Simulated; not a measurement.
**Run report: Si, single-point calculation**

System: Si (Fd-3m, 2 atoms in the cell).
Method: DFT PBE, scalar-relativistic, plane waves, PAW, no spin polarisation.

The structure derives from a Materials Project entry. Figures and captions count atoms from 1; the log counts them from 0 in places.

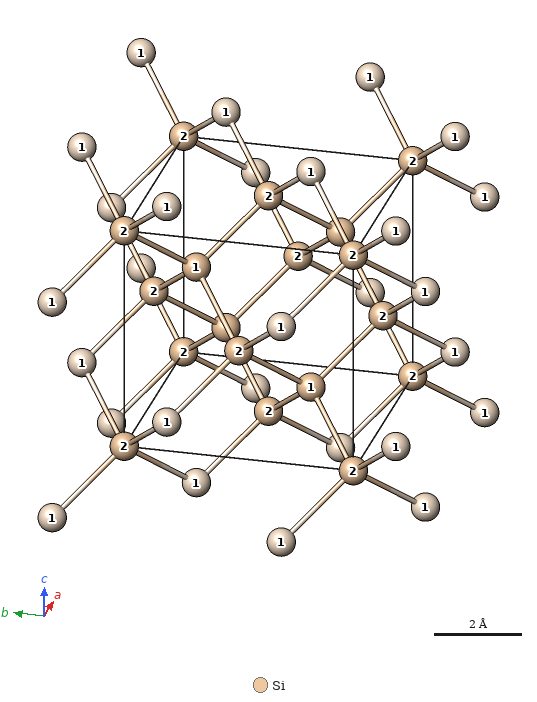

**Figure 1.** The structure (ball-and-stick view of the cell 4 times as large as that of the calculation, set on its symmetry axes, seen at an oblique angle; neighbours outside the cell are drawn fainter; atoms are numbered from 1 in the order of the input). An atom can appear more than once, as a periodic image. Near neighbours in the periodic cell (some may lie outside the picture): Si has 4 Si at 2.36 Å.

The input
```yaml
crystal:
  lattice:
    - [0.0, 2.7218511865, 2.7218511865]
    - [2.7218511865, 0.0, 2.7218511865]
    - [2.7218511865, 2.7218511865, 0.0]
  atoms:
    - { symbol: Si, position: [0.25, 0.25, 0.25] }
    - { symbol: Si, position: [0.0, 0.0, 0.0] }
basis:
  ecutwfc: 420
kpoints:
  mp_grid: { grid: [6, 6, 6] }
hamiltonian:
  xc: pbe
scf:
  occupations: { method: gaussian, width: 0.1 }
output:
  forces: true
  stress: true
  eigenvalues: true
```

Machine: 8 threads of AMD EPYC (Zen 3), 189 GiB of memory available, shared host.

Launched with:
```bash
dft run input.yaml --threads 8 --pin off --max-ram 16384MiB --backend cpu --events-out ev --progress --plain --runs-dir out
```

Output
```
Engine: dft, x86_64-unknown-linux-gnu
Pseudopotentials: kind: paw
Pseudopotential: Si, paw, valence charge 4, recommended cutoff 420 eV (normal), Si.paw
Functional definition: PBE
  parameter kappa = 0.804
  parameter beta = 0.06672455060314922
  exchange = pbe_x(kappa = kappa, mu = beta*pi^2/3)
  correlation = pbe_c(beta = beta)
Crystal: 2 atoms, lattice volume = 40.330 Å³
Basis set: ecut = 420 eV, 749 PW (Γ), exchange–correlation on 54×54×54 points (8 copies of the dense FFT grid, shifted against one another)
Bands: 8, of which v1, the nominal top of the filled ones, is band 4 counted from 1 (3 counted from 0)
Symmetry: 48 space group operations
Space group: Fd-3m (ITA 227), of the structure as read, at distance tolerance 3.4e-5 Å
k-points: 16 of 216
Non-local potential: Si, projectors of the file, l = 0: 2, l = 1: 2, l = 2: 2
PAW form: soft (Blöchl's): semilocal exchange-correlation on the pseudo side does not see the compensation charge
PAW one-centre angular grid: Si, 110 points (default); XC on 64 Gauss nodes
Initial density: superposition of atomic densities (neutral atoms: chi_scale 0, normalization atom), corrected by the library's trained network
Initial wavefunctions: pseudopotential atomic-orbital guess
Functional: x = pbe(κ = 0.804, μ = 0.2195149727645171), c = pbe(β = 0.06672455060314922)
SCF iter   1: F=—  HF=-1271.593688 eV  |F-HF|=—  |Δ(HF+E_count)|=         —  Δρ=8.99e-4  dr2=1.64e-4  ethr=1.77e-3  ⟨swp⟩=5.5  Hψ=1085  notcnv=0
preconditioner: auto → none  [insulator: Δε(μ)=0.723 eV  Ē_g=9.446 eV  σ=0.100 eV  W_gap=1.00  n_scr=8 (ndim 8)  ℏωp=16.5 eV  f_vac=0.000  D(μ)=0.00/eV (n_scr^D=0)  ε∞_Penn≈4.1]
SCF iter   2: F=—  HF=-1271.593999 eV  |F-HF|=—  |Δ(HF+E_count)|=   3.12e-4  Δρ=3.98e-4  dr2=3.17e-5  ethr=2.04e-6  ⟨swp⟩=2.2  Hψ=321  notcnv=0
SCF iter   3: F=—  HF=-1271.594044 eV  |F-HF|=—  |Δ(HF+E_count)|=   4.49e-5  Δρ=7.68e-5  dr2=1.72e-6  ethr=3.97e-7  ⟨swp⟩=2.1  Hψ=189  notcnv=0
SCF iter   4: F=—  HF=-1271.594045 eV  |F-HF|=—  |Δ(HF+E_count)|=   4.15e-7  Δρ=3.26e-5  dr2=3.17e-7  ethr=2.15e-8  ⟨swp⟩=1.0  Hψ=128  notcnv=0
iter 5 did not close the SCF: its close was put off for the readings that it lacked (scf_convergence_deferred on its scf_iter line)
SCF iter   5: F=-1271.594045 eV  HF=-1271.594045 eV  |F-HF|=7.14e-10  |Δ(HF+E_count)|=   9.30e-8  Δρ=1.14e-6  dr2=2.77e-10  ethr=3.96e-9  ⟨swp⟩=2.4  Hψ=196  notcnv=0
SCF iter   6: F=-1271.594045 eV  HF=-1271.594045 eV  |F-HF|=1.36e-12  |Δ(HF+E_count)|=  7.76e-10  Δρ=9.01e-8  dr2=1.93e-12  ethr=3.46e-12  ⟨swp⟩=1.0  Hψ=384  notcnv=0
SCF 1 converged in 6 iterations: F = -1271.594045 eV  dr2 = 1.93e-12
  greatest PAW one-centre occupation: 0.632 electrons in one spin orbital (limit 2), on the Si atom at site 1 (counted from 0), in its partial waves of l = 0
```

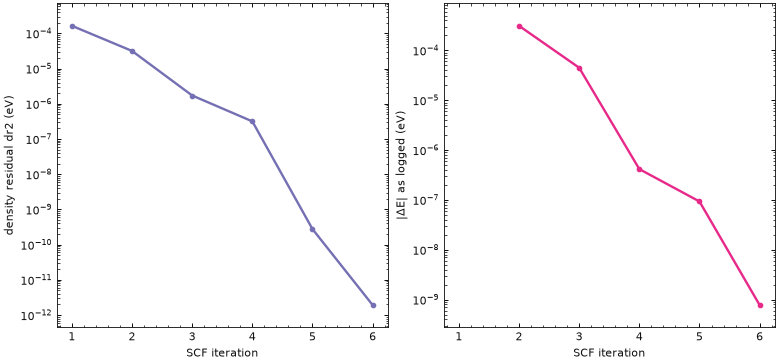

**Figure 2.** Convergence of the self-consistent field: density residual dr2 and size of the energy change against the SCF iteration. The residual falls at every step.

```
SCF converged after 6 iterations
Free energy (F): -1271.594045 eV
Harris-Foulkes:  -1271.594045 eV  (|F-HF|=1.36e-12)
Internal energy: -1271.594045 eV  (E = F + TS)
E sigma→0 (E₀):  -1271.594045 eV
Fermi energy:    6.515569 eV
--- Per-component energies (eV) ---
  E_band       = 8.967043
  E_kinetic    = 80.715014
  E_local      = -55.345528  (includes V_loc(G=0)·N_el)
  E_nonlocal   = 51.908520
  E_hartree    = 15.060539
  E_xc         = -110.337584
  E_vxc        = -93.440099  (∫ρ·V_xc dr)
  E_paw        = -1025.609057  (= ΣΔE_a)
  E_vpaw       = -4.991959  (= ΣTr[D̂ρ^β])
  E_aug_tail   = 0.000012  (compensation charges beyond the density's cutoff)
  E_ewald      = -227.985960
  E_smearing   = -0.000000  (= −TS)
  E_closure    = 0.000000  (closes the sum)
  Σ components = -1271.594045   (vs F -1271.594045, Δ=0.00e0)
--- Forces (eV/Å), atoms counted from 1 ---
  atom   1  Si    -0.00000000     0.00000000     0.00000000
  atom   2  Si     0.00000000    -0.00000000    -0.00000000
  max |Σ_I F_I| component: 3.70e-17 eV/Å
--- Stress (GPa, compression-positive) ---
        1.405458      -0.000000       0.000000
       -0.000000       1.405458      -0.000000
       -0.000000      -0.000000       1.405458
  P = ⅓ Tr σ = 1.4055 GPa (14.055 kbar)
--- Band table (eV; the first three rows and the last of 16) ---
  k-point 0: bands = ["-5.7515", "6.1624", "6.1624", "6.1624", "8.7170", "8.7170", "8.7170", "9.4446"]
  k-point 1: bands = ["-5.3924", "3.7862", "5.7145", "5.7145", "8.4864", "9.3608", "9.3608", "11.5520"]
  k-point 2: bands = ["-4.3836", "0.8487", "5.1669", "5.1669", "7.8969", "9.6623", "9.6623", "13.9963"]
  k-point 15: bands = ["-1.5149", "-1.5149", "2.5448", "2.5448", "8.9080", "8.9080", "12.8946", "12.8946"]
```

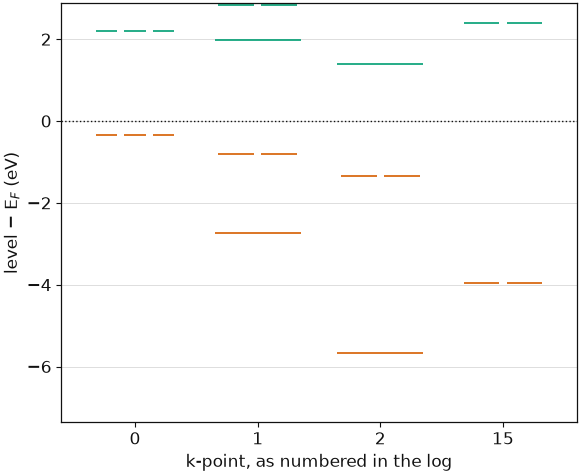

**Figure 3.** Kohn–Sham levels near the Fermi level (dotted) at the few k-points that the log prints; levels within 0.02 eV of each other stand side by side. Among these points the highest filled and lowest empty levels are 1.73 eV apart; the gap on the full mesh, 0.72 eV, has an edge at a point that isn't printed.

Key numbers

- outcome: converged
- space group (tolerance 0.01 Å): Fd-3m (227)
- electrons treated: 8
- free energy: −1271.5940 eV
- Fermi energy: 6.516 eV
- gap on the k-point mesh: 0.72 eV
- pressure: 1.41 GPa
- largest force (length of the vector): under 0.001 eV/Å
- wall time: 0.97 s (CPU time 2.3 s)
- peak memory: 0.3 GiB
